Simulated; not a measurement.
FeNiPt2. A set of calculations on one system.

Space group P4/mmm; the calculation finds a residual pressure of about −6 GPa at this fixed cell; spin-polarised. Net moment 4.8 μB in the 4-atom cell of the calculation; other magnetic orders weren't tried. The cell comes from a database of computed structures, not from a measurement.

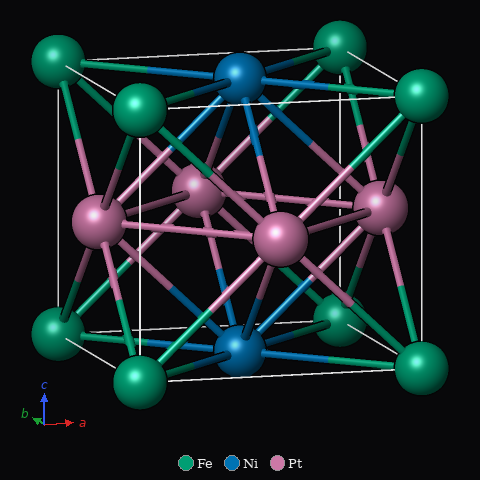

The conventional cell.

```cif
data_structure
_symmetry_space_group_name_H-M 'P 1'
_symmetry_Int_Tables_number 1
_cell_length_a 3.8579
_cell_length_b 3.8579
_cell_length_c 3.6396
_cell_angle_alpha 90.000
_cell_angle_beta 90.000
_cell_angle_gamma 90.000
_cell_volume 54.17
loop_
_atom_site_label
_atom_site_type_symbol
_atom_site_fract_x
_atom_site_fract_y
_atom_site_fract_z
_atom_site_occupancy
Fe1 Fe 0.00000 0.00000 0.00000 1
Ni1 Ni 0.50000 0.50000 0.00000 1
Pt1 Pt 0.50000 0.00000 0.50000 1
Pt2 Pt 0.00000 0.50000 0.50000 1
```

Theory: DFT PBEsol, scalar-relativistic, plane waves, PAW.

Core electrons are frozen (PAW), so the maps are meaningful between the atoms, not at the nuclei.

### 1. Bonding charge

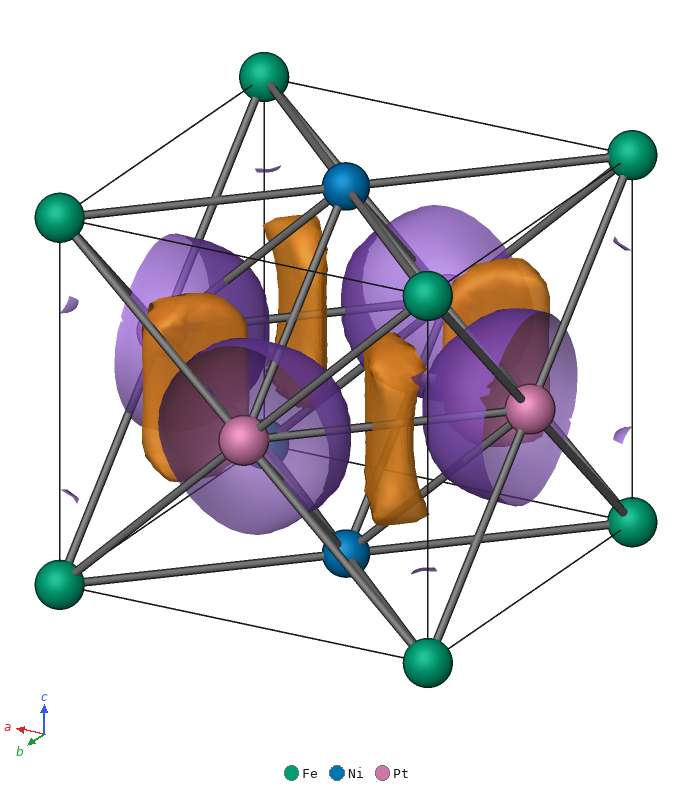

*Density of the crystal less the sum of free-atom densities: orange surfaces at +0.04 and purple ones at −0.04 e/Å³, in the conventional cell seen at an oblique angle (the regions close to the nuclei are left out). Cores are masked to 0.9 Å (Fe), 0.8 Å (Ni) and 0.9 Å (Pt).*

**Describe the bonding charge.**

Fe–Pt (2.65 Å): Δρ is +0.04 e/Å³ at the midpoint.
- Ni–Pt (2.65 Å): Δρ is +0.03 e/Å³ at the midpoint.
- Fe–Ni (2.73 Å): Δρ is +0.005 e/Å³ at the midpoint.
- Pt–Pt (2.73 Å): Δρ is +0.06 e/Å³ at the midpoint.
- Over the whole cell, outside the masked cores, the largest gain, 0.06 e/Å³, lies 1.4 Å from a platinum nucleus, and the largest loss lies at the edge of the masked core of Pt.
- The rearranged charge, half the integral of |Δρ|, is about 0.21 e an atom.
- Bader charges: Fe +0.78, Ni +0.27 and Pt −0.52 e. Among metals such charges hang on how the charge between the atoms is shared out.

### 2. Change of volume

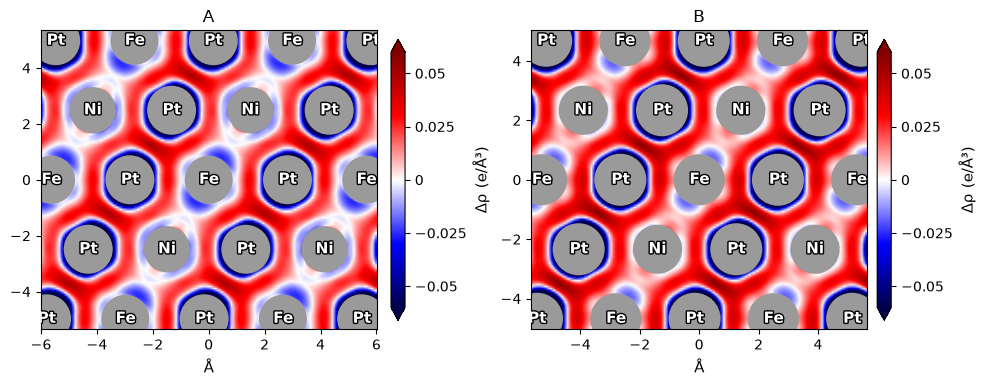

FeNiPt2: deformation density on the (111) plane of the conventional cell at two volumes, with the same fractional coordinates and one colour scale. Grey discs cover the cores.

**Which panel is the larger cell, by how much, and what changes?**

A is the larger cell: A has 120 % of the volume of B.
- From B to A, Fe–Pt goes from 2.65 to 2.82 Å, and Δρ at its midpoint from +0.04 to +0.03 e/Å³.
- From B to A, Ni–Pt goes from 2.65 to 2.82 Å, and Δρ at its midpoint from +0.033 to +0.026 e/Å³.
- From B to A, Fe–Ni goes from 2.73 to 2.90 Å, and Δρ at its midpoint from +0.005 to about zero e/Å³.
- The pressure is −6 GPa in B and −30 GPa in A.
- The rearranged charge is 0.21 e an atom in B and 0.21 e in A.
- The net moment is 4.75 μB a cell in B and 5.05 μB in A.

### 3. Moving an atom

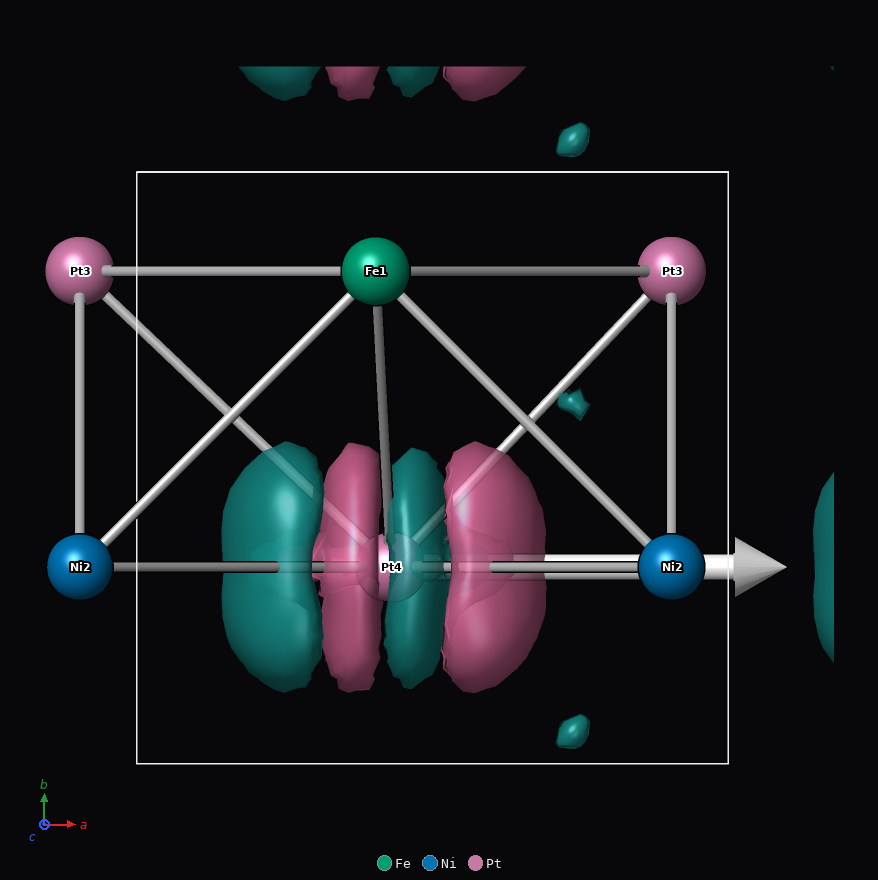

Pt4 was moved by 0.10 Å along [1 0 0] in the axes of the cell drawn (arrow, not to scale). Change of the density less the rigid motion of the neutral atom's own density: teal surfaces at +0.015 and pink ones at −0.015 e/Å³, in the cell of the calculation (origin moved) seen along the c axis.

**How do the electrons respond beyond following the atom?**

About 0.10 e is rearranged in the cell. Outside the cores the largest gain lies at the edge of the masked core of Pt, and the largest loss lies there too, on other sides.

**How much does the computed force on the atom change?**

The force on it changes by 1.24 eV/Å along the move, against it: a stiffness of about 12 eV/Å² for this sublattice shift.

### 4. Putting it together

The two pressures give a mean stiffness −ΔP/Δln V of about 132 GPa over this range, with the atoms held at their fractional positions.

Cost: 3 timed runs behind this (inputs of 4 atoms) needed 92 s to 3.4 min of wall time each, on 2 threads of Intel Xeon at 2.5 GHz (Skylake/Cascade Lake). Launch command: `dft run input.yaml --threads 2 --pin off --max-ram 4096MiB --backend cpu --events-out ev --progress --plain --runs-dir out`. The hosts were shared with other jobs. The program was a development build.
